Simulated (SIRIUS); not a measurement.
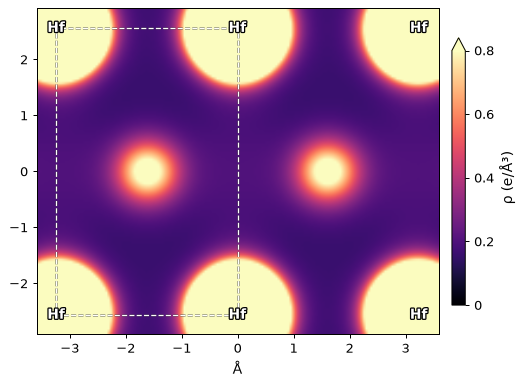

Hf. Electron density on the (100) plane of the conventional cell.

Space group P6₃/mmc.

The calculation used Kohn-Sham DFT of a periodic cell, xPBE, all-electron FP-LAPW in SIRIUS 7.12.0.

```
Hf
1.0
     3.23877    0.00000    0.00000
    -1.61938    2.80485    0.00000
     0.00000    0.00000    5.12436
Hf
2
Direct
  0.66667 0.33333 0.75000
  0.33333 0.66667 0.25000
```

### Describe what can be read from this map.

The plane passes through Hf nuclei.
Atoms just off the plane (Hf, 0.9 Å away) can leave unmarked features too.
Hf–Hf (3.24 Å): the density is about 0.17 e/Å³ at the midpoint.
Between the atoms the lowest density in this plane is 0.16 e/Å³.

Cost: a run of the xPBE band structure behind this (2 atoms in its input) needed 71 s of wall time on one thread of Arm Neoverse V2. The host was shared with other jobs, which can slow a run.
